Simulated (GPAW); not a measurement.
**Na: optical spectrum from first principles**

Aim: the dielectric function of Na, and the optical constants that follow from it. The cell comes from an older database entry, whose edges can differ from later determinations, mostly by under a per cent.

Calculated with GPAW 26.7.0; DFT, PBE, plane-wave PAW (GPAW data sets), scalar-relativistic, RPA, optical limit.

The database entry behind the starting cell differs from later determinations by our own check (0.1 to 0.3 % short, probably kX units), so it need not match the best structure at ambient conditions.

## 1. The starting structure

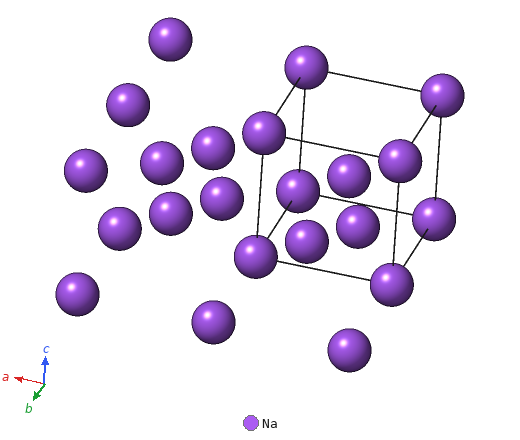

The cell as given, from a free direction (sodium purple). 2×2×1 cells are drawn. This picture shows the conventional cell, with its axes. Some periodic images of atoms are drawn too.

## 2. Ground state

The self-consistent density comes first; it also tells whether there is a gap, which decides the occupations and the need for a Drude term.

This step: DFT, PBE, plane-wave PAW (GPAW data sets), scalar-relativistic, ground state (GPAW 26.7.0).

File gs.py:

```python
from ase import Atoms
from ase.dft.bandgap import bandgap
from gpaw import GPAW, PW, FermiDirac

atoms = Atoms(['Na'],
              cell=[[-2.141000000000, 2.141000000000, 2.141000000000],
                    [2.141000000000, -2.141000000000, 2.141000000000],
                    [2.141000000000, 2.141000000000, -2.141000000000]],
              scaled_positions=[[0.000000000000, 0.000000000000, 0.000000000000]],
              pbc=[True, True, True])
atoms.calc = GPAW(mode=PW(500), xc='PBE', kpts={'size': (7, 7, 7), 'gamma': True},
                  occupations=FermiDirac(0.05), maxiter=150, txt='gs.txt')
print('energy (eV)', atoms.get_potential_energy())
print('Fermi level (eV)', atoms.calc.get_fermi_level())
print('valence electrons', atoms.calc.get_number_of_electrons())
print('gap (eV)', bandgap(atoms.calc, output=None)[0])
print('direct gap (eV)', bandgap(atoms.calc, direct=True, output=None)[0])
atoms.calc.write('gs.gpw')
```

Launch:

```bash
$ OMP_NUM_THREADS=1 python gs.py
```

Numbers of over 12 decimals in the logs are rounded to 6 here.

The log of the run:

```text
__  _  _
 | _ |_)|_||  |
 |__||  | ||/\| - 26.7.0

Versions:
  Python: 3.12.14
  ASE:    3.29.0
  Numpy:  2.5.5
  Scipy:  1.18.1
  Libxc:  7.0.0

Input parameters:
  mode=PW(ecut=500.0),
  kpts=MonkhorstPack(size=(7, 7, 7), gamma=True),
  maxiter=150,
  occupations=Occupations(name='fermi-dirac', width=0.05, fixmagmom=False),
  xc=XC(name='PBE')

Diagonalizing LCAO Hamiltonian
Converting LCAO to pw mode

       Na

Atoms  # Å, Bohr magnetons
|   | symbol |        x |        y |        z |    initial magnetic moments |
| 0 |     Na | 0.000000 | 0.000000 | 0.000000 | ( 0.0000,  0.0000,  0.0000) |

Unit cell  # Å
| periodic |         x |         y |         z |  lengths |     angles |
|      yes | -2.141000 |  2.141000 |  2.141000 | 3.708321 | 109.471221 |
|      yes |  2.141000 | -2.141000 |  2.141000 | 3.708321 | 109.471221 |
|      yes |  2.141000 |  2.141000 | -2.141000 | 3.708321 | 109.471221 |

Number of symmetries: 48
Symmetry operations  # r_c * U_cc + t_c -> r_c
|    | kind |            matrix            |
|  0 |  σ   |  1, 1, 1,  0, 0,-1,  0,-1, 0 |
|  1 |  C4  |  1, 1, 1,  0, 0,-1, -1, 0, 0 |
|  2 |  C2  |  1, 1, 1,  0,-1, 0,  0, 0,-1 |
|  3 |  S6  |  1, 1, 1,  0,-1, 0, -1, 0, 0 |
|  4 |  S6  |  1, 1, 1, -1, 0, 0,  0, 0,-1 |
|  5 |  C4  |  1, 1, 1, -1, 0, 0,  0,-1, 0 |
|  6 |  E   |  1, 0, 0,  0, 1, 0,  0, 0, 1 |
|  7 |  σ   |  1, 0, 0,  0, 1, 0, -1,-1,-1 |
|  8 |  σ   |  1, 0, 0,  0, 0, 1,  0, 1, 0 |
|  9 |  C3  |  1, 0, 0,  0, 0, 1, -1,-1,-1 |
| 10 |  C3  |  1, 0, 0, -1,-1,-1,  0, 1, 0 |
| 11 |  σ   |  1, 0, 0, -1,-1,-1,  0, 0, 1 |
| 12 |  σ   |  0, 1, 0,  1, 0, 0,  0, 0, 1 |
| 13 |  C2  |  0, 1, 0,  1, 0, 0, -1,-1,-1 |
| 14 |  C3  |  0, 1, 0,  0, 0, 1,  1, 0, 0 |
| 15 |  S4  |  0, 1, 0,  0, 0, 1, -1,-1,-1 |
| 16 |  S4  |  0, 1, 0, -1,-1,-1,  1, 0, 0 |
| 17 |  C3  |  0, 1, 0, -1,-1,-1,  0, 0, 1 |
| 18 |  C3  |  0, 0, 1,  1, 0, 0,  0, 1, 0 |
| 19 |  S4  |  0, 0, 1,  1, 0, 0, -1,-1,-1 |
| 20 |  σ   |  0, 0, 1,  0, 1, 0,  1, 0, 0 |
| 21 |  C3  |  0, 0, 1,  0, 1, 0, -1,-1,-1 |
| 22 |  C2  |  0, 0, 1, -1,-1,-1,  1, 0, 0 |
| 23 |  S4  |  0, 0, 1, -1,-1,-1,  0, 1, 0 |
| 24 |  C4  |  0, 0,-1,  1, 1, 1,  0,-1, 0 |
| 25 |  σ   |  0, 0,-1,  1, 1, 1, -1, 0, 0 |
| 26 |  S6  |  0, 0,-1,  0,-1, 0,  1, 1, 1 |
| 27 |  C2  |  0, 0,-1,  0,-1, 0, -1, 0, 0 |
| 28 |  C4  |  0, 0,-1, -1, 0, 0,  1, 1, 1 |
| 29 |  S6  |  0, 0,-1, -1, 0, 0,  0,-1, 0 |
| 30 |  S6  |  0,-1, 0,  1, 1, 1,  0, 0,-1 |
| 31 |  C4  |  0,-1, 0,  1, 1, 1, -1, 0, 0 |
| 32 |  C4  |  0,-1, 0,  0, 0,-1,  1, 1, 1 |
| 33 |  S6  |  0,-1, 0,  0, 0,-1, -1, 0, 0 |
| 34 |  σ   |  0,-1, 0, -1, 0, 0,  1, 1, 1 |
| 35 |  C2  |  0,-1, 0, -1, 0, 0,  0, 0,-1 |
| 36 |  C2  | -1, 0, 0,  1, 1, 1,  0, 0,-1 |
| 37 |  S6  | -1, 0, 0,  1, 1, 1,  0,-1, 0 |
| 38 |  S6  | -1, 0, 0,  0, 0,-1,  1, 1, 1 |
| 39 |  C2  | -1, 0, 0,  0, 0,-1,  0,-1, 0 |
| 40 |  C2  | -1, 0, 0,  0,-1, 0,  1, 1, 1 |
| 41 |  i   | -1, 0, 0,  0,-1, 0,  0, 0,-1 |
| 42 |  S4  | -1,-1,-1,  1, 0, 0,  0, 1, 0 |
| 43 |  C3  | -1,-1,-1,  1, 0, 0,  0, 0, 1 |
| 44 |  C3  | -1,-1,-1,  0, 1, 0,  1, 0, 0 |
| 45 |  σ   | -1,-1,-1,  0, 1, 0,  0, 0, 1 |
| 46 |  S4  | -1,-1,-1,  0, 0, 1,  1, 0, 0 |
| 47 |  C2  | -1,-1,-1,  0, 0, 1,  0, 1, 0 |

BZ-sampling:
  Number of BZ points: 343
  Number of IBZ points: 20

  Monkhorst-Pack size: [7, 7, 7]
  Monkhorst-Pack shift: [0, 0, 0]

K-points  # in reciprocal-cell coordinates
|     |                                coordinates |     weight |
|   0 | (  0.00000000,   0.00000000,   0.00000000) | 0.00291545 |
|   1 | (  0.14285714,   0.00000000,   0.00000000) | 0.03498542 |
|   2 | (  0.14285714,   0.14285714,  -0.14285714) | 0.01749271 |
|   3 | (  0.28571429,   0.00000000,  -0.14285714) | 0.06997085 |
|   4 | (  0.28571429,   0.00000000,   0.00000000) | 0.03498542 |
|   5 | (  0.28571429,   0.14285714,  -0.14285714) | 0.06997085 |
|   6 | (  0.28571429,   0.28571429,  -0.28571429) | 0.01749271 |
|   7 | (  0.28571429,   0.28571429,   0.28571429) | 0.02332362 |
|   8 | (  0.42857143,  -0.14285714,  -0.14285714) | 0.02332362 |
|   9 | (  0.42857143,   0.00000000,  -0.14285714) | 0.13994169 |
| ... |                                            |            |
|  19 | (  0.42857143,   0.42857143,   0.42857143) | 0.02332362 |

Plane wave coefficients: 1004
Cutoff: 500.0 eV

Spin-components: 1 (collinear spins)
Bands:           7
Projectors:      5
Spin-degeneracy: 2
Datatype:        complex128

Parallelization:
  kpt:    1
  domain: 1
  band:   1

Density:
  Valence electrons: 7.0
  Components: 1
  Grid points: [20 20 20]
  Charge: 0.0  # |e|

Potential:
  Grid points: [20 20 20]

species:
  Na:
    name:    Sodium
    id:
    Z:       11.0
    valence: 7
    core:    4
    charge:  0.0  # [|e|]
    compensation charges:
      type: gauss
      rc: 0.37  # [Å]
      lmax: 2
    cutoffs:
      filter: 2.17  # [Å]
      core: 2.59  # [Å]
    projectors
    | kind |    occ | energy [eV] | rcut [Å] |
    |   3s |  1.000 |      -2.744 |    1.201 |
    |   2p |  6.000 |     -28.672 |    1.217 |
    |   3p |  0.000 |      -0.743 |    1.217 |
    |    s |        |      24.468 |    1.201 |
    |    d |        |       0.000 |    1.238 |

    Using partial waves for Na as LCAO basis

Reference energy: -4418.610498  # eV

eigensolver:
  PPCG
  Converge bands: occupied
  niter=2

density mixing:
  MSR1-Mixer
  Pratt-step length: 0.05
  Maximum mixing coefficient: 0.75
  Old densities: 10
  SVD Regularization: 0.005
  Good broyden scale: 1.0
  Trust region scale: 1.0
  Backstep threshold: 4.0
  History deletion threshold: 6.0
  Fourier metric: weight=20.0, sigma=0.015

occupation numbers:
  Fermi-Dirac:
    width: 0.0500  # eV

poisson solver:
  ecut: 4000.0  # eV

xc functional:
  name: PBE with 2 nearest neighbor stencil

convergence criteria:
- Maximum [total energy] change in last 3 cyles: 0.0005 eV / valence electron
- Maximum integral of absolute [dens]ity change: 0.0001 electrons / valence electron
- Maximum integral of absolute [eigenst]ate change: 4e-08 eV^2 / valence electron
maximum number of iterations: 150

SCF iterations
|iter     |      energy | eigst |  dens |
|iter:   1||   -1.326149 | -0.63 |       |
|iter:   2||   -1.325544 | -3.41 | -1.67 |
|iter:   3||   -1.321075 | -3.28 | -1.69 |
|iter:   4||   -1.321100 | -3.64 | -2.18 |
|iter:   5||   -1.321098c| -5.38 | -3.09 |
|iter:   6||   -1.321098c| -6.63 | -3.86 |
|iter:   7||   -1.321098c| -7.85c| -4.26c|

Converged in 7 steps
SCF loop duration: 1.380 s (0.197 s/step)
Energy contributions relative to reference atoms: (reference = -4418.610498)

Energy contributions:
  Kinetic:           1.053653
  Coulomb:          -0.965931
  Zero:             -0.031871
  External:          0.000000
  Xc:               -1.374490
  Entropy:          -0.004919
  Spinorbit:         0.000000
  ----------------------------
  Free energy:      -1.323558
  Extrapolated:     -1.321098

dipole moment: (-2.006308, -2.006308, -2.006308)  # |e|*Ang

Fermi level: 0.068
Eigenvalues  # (at kpt = [0.000, 0.000, 0.000])
| band index |      eig [eV] | occ [0-2] |
|          0 |       -24.851 |     2.000 |
|          1 |       -24.851 |     2.000 |
|          2 |       -24.851 |     2.000 |
|          3 |        -3.041 |     2.000 |
|          4 |        13.289 |     0.000 |
|          5 |        13.289 |     0.000 |
|          6 |        13.289 |     0.000 |

No gap
No difference between direct/indirect transitions

--- standard output ---
energy (eV) -1.321098
Fermi level (eV) 0.068265
valence electrons 7.0
gap (eV) 0.0
direct gap (eV) 0.0
```

Run time: 2.5 s. Hardware: 1 thread of Arm Neoverse V2, shared host; peak memory 0.12 GiB.

This step gave:

```
energy       : -1.321 eV
Fermi energy : 0.06827 eV
electrons    : 7
```

There are states at the Fermi level within the smearing, so the occupations stay smeared and the carriers get a Drude term.

## 3. Bands for the response

The response needs many more empty bands than the density does.

This step: DFT, PBE, plane-wave PAW (GPAW data sets), scalar-relativistic, bands at fixed density (GPAW 26.7.0).

File nscf.py:

```python
from ase.dft.bandgap import bandgap
from gpaw import GPAW, FermiDirac

calc = GPAW('gs.gpw').fixed_density(kpts={'size': (14, 14, 14), 'gamma': True}, nbands=31, convergence={'bands': 25},
                                    occupations=FermiDirac(0.05), txt='nscf.txt')
print('gap (eV)', bandgap(calc, output=None)[0])
print('direct gap (eV)', bandgap(calc, direct=True, output=None)[0])
print('top band over the Fermi level (eV)', min(calc.get_eigenvalues(kpt=k)[24] for k in range(len(calc.get_ibz_k_points()))) - calc.get_fermi_level())
calc.write('full.gpw', mode='all')
```

Launch:

```bash
$ OMP_NUM_THREADS=1 python nscf.py
```

The log of the run:

```text
Diagonalizing LCAO Hamiltonian
Converting LCAO to pw mode
convergence criteria:
- Maximum integral of absolute [eigenst]ate change: 4e-08 eV^2 / valence electron
maximum number of iterations: 150

SCF iterations
|iter     |      energy | eigst |  dens |
|iter:   1||             | +3.72 |       |
|iter:   2||             | +1.96 |       |
|iter:   3||             | -0.84 |       |
|iter:   4||             | -2.44 |       |
|iter:   5||             | -4.01 |       |
|iter:   6||             | -4.82 |       |
|iter:   7||             | -5.32 |       |
|iter:   8||             | -5.79 |       |
|iter:   9||             | -6.29 |       |
|iter:  10||             | -6.53 |       |
|iter:  11||             | -6.90 |       |
|iter:  12||             | -7.15 |       |
|iter:  13||             | -7.62c|       |
SCF steps: 13
  __  _  _
 | _ |_)|_||  |
 |__||  | ||/\| - 26.7.0

Versions:
  Python: 3.12.14
  ASE:    3.29.0
  Numpy:  2.5.5
  Scipy:  1.18.1
  Libxc:  7.0.0

Input parameters:
  mode=PW(ecut=500.0),
  convergence={'bands': 25},
  gpts=array([20, 20, 20]),
  kpts=MonkhorstPack(size=(14, 14, 14), gamma=True),
  maxiter=150,
  nbands=31,
  occupations=Occupations(name='fermi-dirac', width=0.05, fixmagmom=False),
  parallel={},
  xc=XC(name='PBE')

--- standard output ---
gap (eV) 0.0
direct gap (eV) 0.0
top band over the Fermi level (eV) 32.332400
```

Run time: 39 s. Hardware: 1 thread; peak memory 0.2 GiB.

## 4. Dielectric function, RPA

Local fields let the induced charge screen the field inside the cell, which as a rule lowers ε, most along directions where the density is uneven.

This step: DFT, PBE, plane-wave PAW (GPAW data sets), scalar-relativistic, RPA, optical limit (GPAW 26.7.0).

File df.py:

```python
from gpaw.response.df import DielectricFunction

df = DielectricFunction('full.gpw', frequencies={'type': 'nonlinear', 'domega0': 0.03, 'omega2': 8},
                        ecut=50,
                        eta=0.15,
                        nbands=25,
                        rate=0.05,
                        txt='df.txt')
for direction in ['x']:
    df.get_dielectric_function(xc='RPA', direction=direction, filename=f'df_{direction}.csv')
```

Launch:

```bash
$ OMP_NUM_THREADS=1 python df.py
```

The log of the run:

```text
Using integrator: PointIntegrator
NonLinearFrequencyDescriptor(from 0.000 to 64.253 eV, 496 points)
Nonperiodic BCs:  [False False False]
Using integrator: PointIntegrator
NonLinearFrequencyDescriptor(from 0.000 to 64.253 eV, 496 points)
Nonperiodic BCs:  [False False False]
Using integrator: PointIntegrator

Calculating chi0 body with:
    Ground state adapter containing:
    Number of spins: 1
    Number of kpoints: 2744
    Number of irreducible kpoints: 104
    Number of completely occupied states: 3
    Number of partially occupied states: 4

    Linear response parametrization:
    q_c: [0.0, 0.0, 0.0]
    Number of frequency points: 496
    Planewave cutoff: 50.0
    Number of bands: 25
    Number of planewaves: 43
    Broadening (eta): 0.15

Integrating chi0 body.

Symmetries of q_c:
    Direct symmetries (Uq -> q): 48
    Indirect symmetries (TUq -> q): 0
In total 48 allowed symmetries.

104 groups of equivalent kpoints. 96.209913% reduction.

Integral kind: spectral function

Calculating chi0 optical extensions with:
    Ground state adapter containing:
    Number of spins: 1
    Number of kpoints: 2744
    Number of irreducible kpoints: 104
    Number of completely occupied states: 3
    Number of partially occupied states: 4

    Linear response parametrization:
    Number of frequency points: 496
    Planewave cutoff: 50.0
    Number of bands: 25
    Number of planewaves: 43
    Broadening (eta): 0.15
Integrating chi0 head and wings.

Symmetries of q_c:
    Direct symmetries (Uq -> q): 48
    Indirect symmetries (TUq -> q): 0
In total 48 allowed symmetries.

104 groups of equivalent kpoints. 96.209913% reduction.

Integral kind: spectral function wings

Calculating drude chi0 with:
    Number of frequency points:496
    Plasma frequency decay rate: 0.05 eV

    Ground state adapter containing:
    Number of spins: 1
    Number of kpoints: 2744
    Number of irreducible kpoints: 104
    Number of completely occupied states: 3
    Number of partially occupied states: 4

Symmetries of q_c:
    Direct symmetries (Uq -> q): 48
    Indirect symmetries (TUq -> q): 0
In total 48 allowed symmetries.

104 groups of equivalent kpoints. 96.209913% reduction.

Integral kind: intraband
Plasma frequency:
[[6.49-0.j 0.  +0.j 0.  +0.j]
 [0.  +0.j 6.49-0.j 0.  -0.j]
 [0.  +0.j 0.  -0.j 6.49-0.j]]
```

It took 5.5 s on 1 thread; peak memory 0.21 GiB.

This step gave:

- centre of weight of the strongest loss peak in the window: 6.385 eV

Some rows of df_x.csv (energy; Re and Im without local fields; Re and Im with them):

```text
0.000000, 16833.658788, -0.000000, 16833.658200, -0.000000
0.429336, -218.149388, 51.760683, -218.149978, 51.760681
0.878195, -52.972278, 6.174139, -52.972876, 6.174135
1.347938, -21.996577, 1.715802, -21.997198, 1.715789
1.840057, -11.320136, 0.682286, -11.320842, 0.682219
2.356191, -6.524529, 0.391750, -6.524627, 0.391606
2.898142, -3.945217, 0.185713, -3.945942, 0.185517
3.467895, -2.481256, 0.186816, -2.478902, 0.188403
4.067647, -1.505671, 0.074109, -1.506156, 0.074053
4.699832, -0.881840, 0.070727, -0.881652, 0.071852
5.367152, -0.425405, 0.038176, -0.425731, 0.038185
6.072622, -0.114440, 0.030108, -0.115001, 0.030761
6.819608, 0.127036, 0.031086, 0.127761, 0.031981
7.611886, 0.304492, 0.016242, 0.303983, 0.016764
8.453705, 0.440899, 0.015200, 0.440330, 0.016170
9.349861, 0.548998, 0.013658, 0.548588, 0.015085
10.305790, 0.634348, 0.012585, 0.634192, 0.014717
11.327680, 0.705410, 0.009784, 0.705255, 0.011455
12.422601, 0.761677, 0.007021, 0.760935, 0.008627
13.598673, 0.808378, 0.005847, 0.807339, 0.007395
```

Sum at mesh points, not converged in k. Table of Im ε, E ∥ x by photon energy; read off at these points:

```tsv
photon energy (eV)	Im ε, E ∥ x
1	4.19
2	0.541
3	0.171
4	0.0771
5	0.0506
6	0.0337
7	0.0299
8	0.0196
9	0.0148
10	0.0111
```

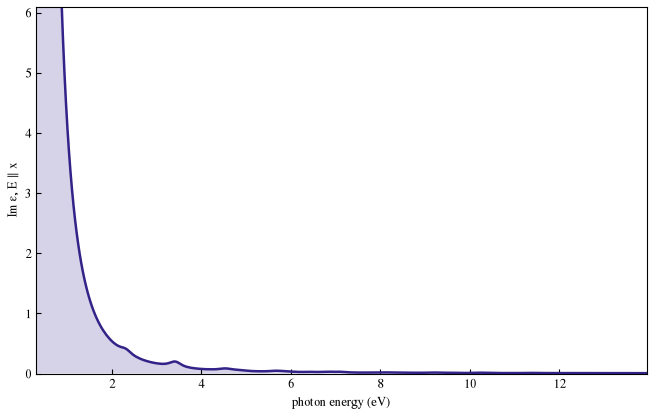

Im ε, E ∥ x against photon energy. Below 1 eV the curve runs off the scale.

Values under 1 per cm are given as 1; sum at mesh points, not converged in k. The absorption coefficient, E ∥ x by photon energy:

```tsv
photon energy (eV)	absorption coefficient, E ∥ x (1/cm)
1	6.5e5
2	6.2e5
3	5.8e5
4	5.1e5
5	4.1e5
6	2.3e5
7	25578
8	12976
9	9423
10	7190
11	5795
12	5834
13	6002
```

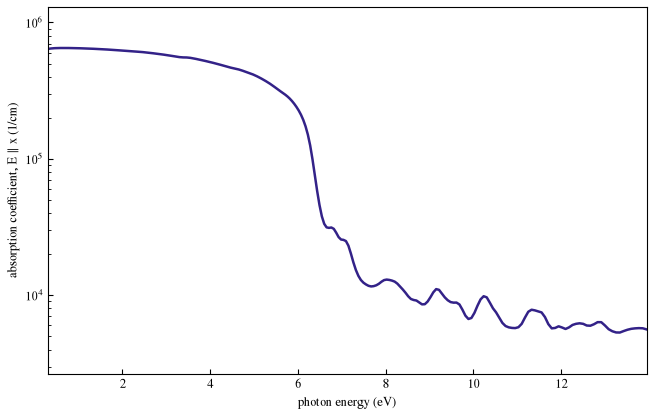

Absorption coefficient, E ∥ x against photon energy.

Sum at mesh points, not converged in k. Im ε, E ∥ x against photon energy; read off at these points:

```tsv
photon energy (eV)	without local fields	with local fields
1	4.19	4.19
2	0.541	0.541
3	0.172	0.171
4	0.0771	0.0771
5	0.0500	0.0506
6	0.0329	0.0337
7	0.0287	0.0299
8	0.0188	0.0196
9	0.0142	0.0148
10	0.0104	0.0111
```

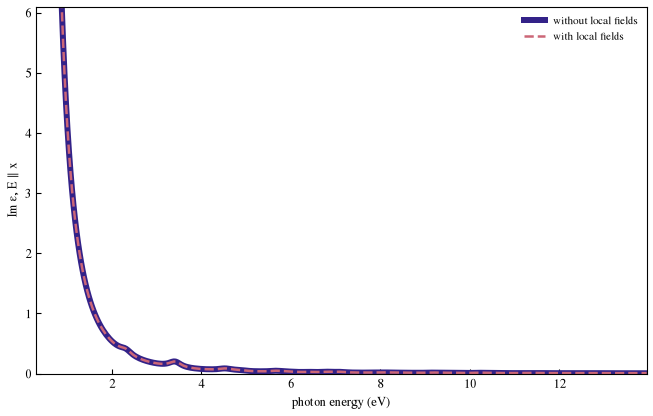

Im ε, E ∥ x, plotted against photon energy. Below 1 eV the curve runs off the scale.

Sum at mesh points, not converged in k. Reflectivity at normal incidence, E ∥ x against photon energy; read off at these points:

```tsv
photon energy (eV)	reflectivity at normal incidence, E ∥ x (%)
1	96.9
2	96.7
3	96.2
4	95.4
5	92.8
6	85.7
7	17.1
8	5.79
9	2.71
10	1.49
11	0.888
12	0.562
13	0.369
```

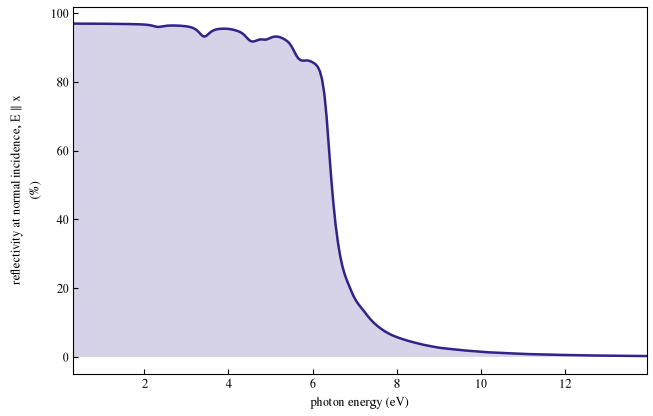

Reflectivity at normal incidence, E ∥ x, plotted against photon energy.

The loss function −Im 1/ε at q → 0, E ∥ x has structure finer than the step of the table below, so its rows give means over 1 eV, whole bins alone (the curve runs from 0.305 to 14.0 eV). Peaks (eV: height): 6.4: 34.5.

Sum at mesh points, not converged in k. Table of loss function −Im 1/ε at q → 0, E ∥ x by energy loss; means over each step:

```tsv
energy loss (eV)	loss function −Im 1/ε at q → 0, E ∥ x
1	0.00254
2	0.00650
3	0.0162
4	0.0371
5	0.137
6	7.18
7	2.01
8	0.137
9	0.0580
10	0.0345
11	0.0211
12	0.0160
13	0.0128
```

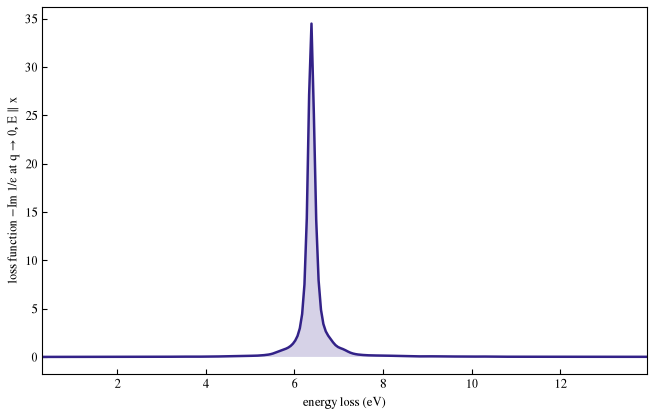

Loss function −Im 1/ε at q → 0, E ∥ x against energy loss.

At chosen wavelengths:

```tsv
wavelength (nm)	n	k	R (%)	1/α
1550	0.51	8.016	96.9	15 nm
633	0.09	3.142	96.7	16 nm
532	0.08	2.586	96.0	16 nm
405	0.04	1.848	96.0	17 nm
365	0.06	1.611	93.3	18 nm
248	0.03	0.815	92.8	24 nm
193	0.15	0.098	55.3	157 nm
```

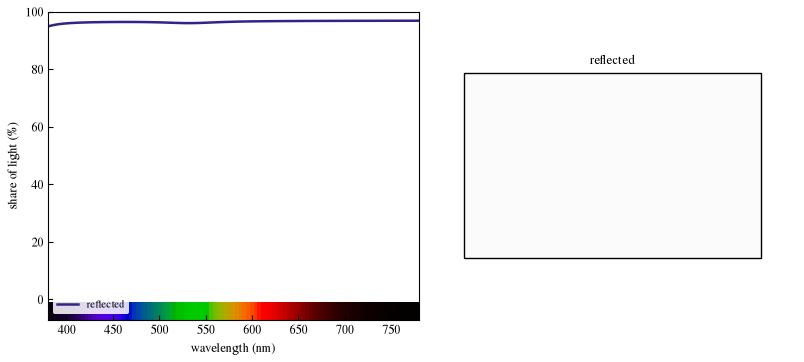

Light reflected across the visible range, with the colour that it makes of daylight (sRGB).

A polished face would reflect 96 % of daylight and look near white (CIE x = 0.313, y = 0.329 under D65).

## 5. What came out

```
centre of weight of the strongest loss peak in the window, first axis : 6.38 eV
```

At this level (PBE, RPA) Na is a metal. The mesh is too coarse to trust the carriers' weight, the reflectivity or the colour to better than tens of per cent. A polished face would reflect 96 % of daylight and look near white (CIE x = 0.313, y = 0.329 under D65). The carriers' damping of 0.05 eV is typed, not computed; it shapes the response at the lowest energies. GPAW's carrier term has the form −ωp²/(ω + i·rate)², which damps like twice the rate and fails at low energy, so the curves leave the lowest energies out. The sum runs over mesh points 0.15 Å⁻¹ apart with no interpolation, so peaks are partly noise of the mesh, and the Drude plasma energy, a sum over the Fermi surface, isn't converged.

[Machine, clock and banner lines and Python warnings are left out of the logs.]

[Logs are printed without paths, hosts, clocks, repeated set-up lines and the standing remarks that a program may print on its own settings, such as how far it seeks lower states.]

[Hosts, paths, dates, database ids (printed as entryN), source tags and the programs' standing remarks are cut or masked in the printed files.]
